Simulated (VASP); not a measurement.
**Rh: single-point calculation (part 1 of 2)**

Rh (slab, 6 atoms in the cell), computed with Kohn-Sham DFT of a periodic cell, PBE, VASP PAW PBE potentials, recommended, no spin polarisation (VASP 6.6.1).

The structure derives from an entry of the Crystallography Open Database. It belongs to a series of runs on one base structure; here: scf = ALGO=Normal IMIX=4 AMIX=0.8 BMIX=1.0 MAXMIX=-45 NELMDL=-5 EDIFF=1e-06 NELM=100 empty=6; the (1 1 1) slab of Rh, cut from the database cell, not relaxed.

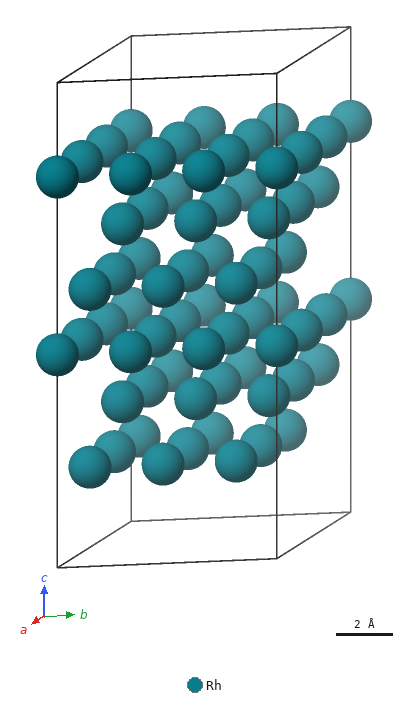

**Figure 1.** The input geometry (spheres-only view of the 3 × 3 repeat of the cell, with the vacuum cut short, seen slightly off an axis).

### INCAR
```
  PREC = Accurate
  ENCUT = 520
  EDIFF = 1E-6
  ISMEAR = 0
  SIGMA = 0.05
  LREAL = F
  LASPH = T
  NELM = 100
  ALGO = Normal
  ISIF = 2
  LWAVE = F
  LCHARG = F
  LDIPOL = T
  IDIPOL = 3
  DIPOL = 0.5 0.5 0.500
  GGA = PE
  NBANDS = 51
  IMIX = 4
  AMIX = 0.8
  BMIX = 1.0
  MAXMIX = -45
  NELMDL = -5
```

### KPOINTS
```
Automatic mesh
0
Gamma
  7 7 1
```

### POSCAR
```
Rh
1.0
    2.6891977995      0.0000000000      0.0000000000
   -1.3445988998      2.3289136102      0.0000000000
    0.0000000000      0.0000000000     25.9786040438
Rh
6
Direct
    0.6666666667      0.3333333333      0.2886991151
    0.3333333333      0.6666666667      0.3732194691
    0.0000000000      0.0000000000      0.4577398230
    0.6666666667      0.3333333333      0.5422601770
    0.3333333333      0.6666666667      0.6267805309
    0.0000000000      0.0000000000      0.7113008849
```

Machine: 1 thread of Intel Xeon (Sapphire Rapids), 64 GiB of memory available, shared host.

Launch command:
```bash
cat potpaw_PBE.64/Rh_pv/POTCAR > POTCAR
mpirun -np 1 vasp_std > vasp.out
```

### OSZICAR
```
N       E                     dE             d eps       ncg     rms          rms(c)
DAV:   1     0.106009761172E+04    0.10601E+04   -0.58982E+04   992   0.181E+03
DAV:   2    -0.691460074281E+01   -0.10670E+04   -0.10488E+04   891   0.545E+02
DAV:   3    -0.429176020862E+02   -0.36003E+02   -0.33983E+02  1063   0.985E+01
DAV:   4    -0.448032422188E+02   -0.18856E+01   -0.18208E+01  1050   0.160E+01
DAV:   5    -0.449572887834E+02   -0.15405E+00   -0.12422E+00  1023   0.297E+00    0.229E+01
DAV:   6    -0.440824729089E+02    0.87482E+00   -0.46594E+01   907   0.407E+01    0.111E+01
DAV:   7    -0.498975523158E+02   -0.58151E+01   -0.58048E+01  1005   0.484E+01    0.276E+01
DAV:   8    -0.434544410233E+02    0.64431E+01   -0.32415E+01  1065   0.295E+01    0.902E+00
DAV:   9    -0.502784662840E+02   -0.68240E+01   -0.38742E+01   989   0.499E+01    0.258E+01
DAV:  10    -0.424625491218E+02    0.78159E+01   -0.18151E+01  1027   0.236E+01    0.545E+00
DAV:  11    -0.422471459344E+02    0.21540E+00   -0.42877E+00  1014   0.114E+01    0.314E+00
DAV:  12    -0.421559274370E+02    0.91218E-01   -0.38910E-01  1013   0.478E+00    0.121E+00
DAV:  13    -0.421525849212E+02    0.33425E-02   -0.23992E-02   960   0.985E-01    0.705E-01
DAV:  14    -0.421519037299E+02    0.68119E-03   -0.13098E-02  1004   0.918E-01    0.303E-01
DAV:  15    -0.421501102108E+02    0.17935E-02   -0.76966E-03   933   0.589E-01    0.202E-01
DAV:  16    -0.421498991676E+02    0.21104E-03   -0.80342E-04  1082   0.163E-01    0.111E-01
DAV:  17    -0.421499248096E+02   -0.25642E-04   -0.12879E-04   834   0.576E-02    0.699E-02
DAV:  18    -0.421499665262E+02   -0.41717E-04   -0.14346E-04   929   0.866E-02    0.339E-02
DAV:  19    -0.421501120612E+02   -0.14554E-03   -0.13913E-04   942   0.583E-02    0.291E-02
DAV:  20    -0.421501570110E+02   -0.44950E-04   -0.32051E-05   772   0.277E-02    0.184E-02
DAV:  21    -0.421502360727E+02   -0.79062E-04   -0.16491E-05   812   0.189E-02    0.141E-02
DAV:  22    -0.421502733991E+02   -0.37326E-04   -0.37517E-06   596   0.829E-03    0.108E-02
DAV:  23    -0.421502907316E+02   -0.17332E-04   -0.15504E-06   519   0.419E-03    0.740E-03
DAV:  24    -0.421502952473E+02   -0.45157E-05   -0.60930E-07   461   0.501E-03    0.447E-03
DAV:  25    -0.421502956858E+02   -0.43845E-06   -0.42629E-07   442   0.395E-03
   1 F= -.42150296E+02 E0= -.42144530E+02  d E =-.115310E-01
```

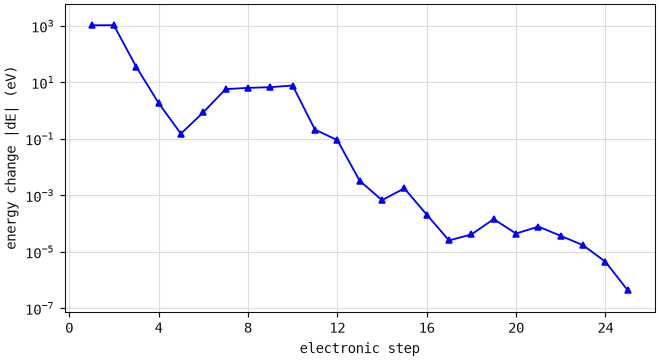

**Figure 2.** Convergence of the self-consistent field: energy change |dE| against the electronic step. It takes 25 electronic steps. The density is held fixed in the first few steps, and dE rises again when its update begins.

### Parts of OUTCAR
```
PREC = Accurate
   ENCUT = 520
   EDIFF = 1E-6
   ISMEAR = 0
   LREAL = F
   LASPH = T
   NELM = 100
   ISIF = 2
   GGA = PE
   IMIX = 4
   AMIX = 0.8
   NELMDL = -5

 Found      8 irreducible k-points:

 Following reciprocal coordinates:
            Coordinates               Weight
  0.000000  0.000000  0.000000      1.000000
  0.142857  0.000000  0.000000      6.000000
  0.285714  0.000000  0.000000      6.000000
  0.428571  0.000000  0.000000      6.000000
  0.142857  0.142857  0.000000      6.000000
  0.285714  0.142857  0.000000     12.000000
   k-points           NKPTS =      8   k-points in BZ     NKDIM =      8   number of bands    NBANDS=     51
   number of dos      NEDOS =    301   number of ions     NIONS =      6
   total plane-waves  NPLWV =  78400
   dimension x,y,z NGX =    20 NGY =   20 NGZ =  196
   dimension x,y,z NGXF=    40 NGYF=   40 NGZF=  392
   ions per type =               6
   NGX,Y,Z   is equivalent  to a cutoff of  12.36, 12.36, 12.54 a.u.
   NGXF,Y,Z  is equivalent  to a cutoff of  24.73, 24.73, 25.09 a.u.
 SYSTEM =  unknown system
   PREC   = accura    normal or accurate (medium, high low for compatibility)
   ISTART =      0    job   : 0-new  1-cont  2-samecut
   ICHARG =      2    charge: 1-file 2-atom 10-const
   ISPIN  =      1    spin polarized calculation?
   LNONCOLLINEAR =      F non collinear calculations
   LSORBIT =      F    spin-orbit coupling
   LASPH  =      T    aspherical Exc in radial PAW
   ENCUT  =  520.0 eV  38.22 Ry    6.18 a.u.   5.00  5.00 48.30*2*pi/ulx,y,z
   NELM   =    100;   NELMIN=  2; NELMDL= -5     # of ELM steps
   EDIFF  = 0.1E-05   stopping-criterion for ELM
   LREAL  =      F    real-space projection
   EDIFFG = 0.1E-04   stopping-criterion for IOM
   NSW    =      0    number of steps for IOM
   IBRION =     -1    ionic relax: 0-MD 1-quasi-New 2-CG
   NFREE  =      0    steps in history (QN), initial steepest desc. (CG)
   ISIF   =      2    stress and relaxation
   ISYM   =      2    0-nonsym 1-usesym 2-fastsym
   POTIM  = 0.5000    time-step for ionic-motion
   TEBEG  =    0.0;   TEEND  =   0.0 temperature during run
   PSTRESS=    0.0 pullay stress
   NELECT =      90.0000    total number of electrons
   NUPDOWN=      -1.0000    fix difference up-down
   EMIN   =  10.00;   EMAX   =-10.00  energy-range for DOS
   EFERMI =   0.00;   METHOD = LEGACY
   ISMEAR =     0;   SIGMA  =   0.05  broadening in eV -4-tet -1-fermi 0-gaus
   EFERMI_NEDOS =   21; number of points for ismear=-14 and -15
   IALGO  =     38    algorithm
   IMIX   =      4    mixing-type and parameters
     AMIX     =   0.80;   BMIX     =  1.00
     AMIX_MAG =   3.20;   BMIX_MAG =  1.00
  volume/ion in A,a.u.               =      27.12       182.99
  Fermi-wavevector in a.u.,A,eV,Ry     =   1.343873  2.539552 24.572063  1.805996
  Thomas-Fermi vector in A             =   2.471912
   LORBIT       =      0    0 simple, 1 ext, 2 COOP (PROOUT), +10 PAW based schemes
   GGA     = PE    functional components
   LHFCALC =     F    Hartree Fock is set to
   AEXX    =    0.0000 exact exchange contribution
   IVDW    =     0    specifies the selected vdW correction
   LEPSILON=     F    determine dielectric tensor
   LRPA    =     F    only Hartree local field effects (RPA)
 non-spin polarized calculation
 Gauss-broadening in eV      SIGMA  =   0.05
  energy-cutoff  :      520.00
  volume of cell :      162.70
 maximum number of plane-waves:      4433
 NGX is ok and might be reduce to    20
   NGX =  9   NGY =  9   NGZ = 97

 dipolmoment           0.000000      0.000000     -0.000000 electrons x Angstroem

 number of electron      90.0000007 magnetization

 dipolmoment           0.000000      0.000000      0.000002 electrons x Angstroem

 Free energy of the ion-electron system (eV)
  ---------------------------------------------------
  ext. energy  EPLUGINS =         0.00000000
  ---------------------------------------------------
  free energy    TOTEN  =       -42.15029569 eV

  energy without entropy =      -42.13876473  energy(sigma->0) =      -42.14453021

 E-fermi :   3.4814     XC(G=0):  -7.8325     alpha+bet : -9.5247

 val. band max:        3.4636206253   @ k =   0.1429   0.1429   0.0000
 cond. band min:       3.4838730216   @ k =   0.4286   0.1429   0.0000
 fundamental gap:      0.0202523963
 Fermi energy:         3.4814319927

 k-point     1 :       0.0000    0.0000    0.0000
  band No.  band energies     occupation
      1     -43.5563      2.00000
      2     -43.4180      2.00000
      3     -43.1959      2.00000
      4     -43.0027      2.00000
      5     -43.0027      2.00000
      6     -42.9975      2.00000
      7     -42.9975      2.00000
      8     -42.9710      2.00000
      9     -42.9364      2.00000
     10     -42.9364      2.00000
     11     -42.8910      2.00000
     12     -42.8910      2.00000
     13     -42.5830      2.00000
     14     -42.5803      2.00000
     15     -42.4114      2.00000
     16     -42.4114      2.00000
     17     -42.4114      2.00000
     18     -42.4114      2.00000
     19      -4.1934      2.00000
     20      -3.4998      2.00000
     21      -2.7144      2.00000
     22      -2.5514      2.00000
     23      -2.1212      2.00000
     24      -2.0523      2.00000
     25       0.2850      2.00000
     26       0.3105      2.00000
     27       0.4130      2.00000
     28       0.4130      2.00000
     29       0.5069      2.00000
     30       0.5069      2.00000
     31       0.5823      2.00000
     32       0.6152      2.00000
     33       0.6152      2.00000
     34       0.6999      2.00000
     35       0.6999      2.00000
     36       1.1863      2.00000
     37       1.1863      2.00000
     38       1.1932      2.00000
     39       1.2251      2.00000
     40       1.2251      2.00000
     41       2.4831      2.00000
     42       2.4831      2.00000
     43       2.5025      2.00000
     44       2.5243      2.00000
     45       2.5243      2.00000
     46       2.8053      2.00000
     47       2.8053      2.00000
     48       3.3123      2.00000
     49       3.3123      2.00000
     50       3.7854      0.00000
     51       3.7854      0.00000

 k-point     2 :       0.1429    0.0000    0.0000
  band No.  band energies     occupation
      1     -43.5180      2.00000
      2     -43.4001      2.00000
      3     -43.2188      2.00000
      4     -43.1207      2.00000
      5     -43.0891      2.00000
      6     -43.0471      2.00000
      7     -43.0323      2.00000
      8     -43.0249      2.00000
      9     -42.9854      2.00000
     10     -42.9620      2.00000
     11     -42.9535      2.00000
     12     -42.9110      2.00000
     13     -42.5742      2.00000
     14     -42.5733      2.00000
     15     -42.5145      2.00000
     16     -42.5143      2.00000
     17     -42.4365      2.00000
     18     -42.4365      2.00000
     19      -3.5138      2.00000
     20      -2.8607      2.00000
     21      -2.1140      2.00000
     22      -2.0009      2.00000
     23      -1.5722      2.00000
     24      -1.4577      2.00000
     25      -0.3394      2.00000
     26      -0.0920      2.00000
     27      -0.0372      2.00000
     28       0.1100      2.00000
     29       0.2521      2.00000
     30       0.5975      2.00000
     31       0.7252      2.00000
     32       0.8146      2.00000
     33       0.8732      2.00000
     34       0.9173      2.00000
     35       1.0161      2.00000
     36       1.0948      2.00000
     37       1.1473      2.00000
     38       1.1546      2.00000
     39       1.3536      2.00000
     40       1.5549      2.00000
     41       1.6842      2.00000
     42       2.0133      2.00000
     43       2.1520      2.00000
     44       2.2267      2.00000
     45       2.4415      2.00000
     46       2.5482      2.00000
     47       2.8037      2.00000
     48       2.8715      2.00000
     49       3.3214      1.99999
     50       3.6278      0.00003
     51       3.8003      0.00000
```
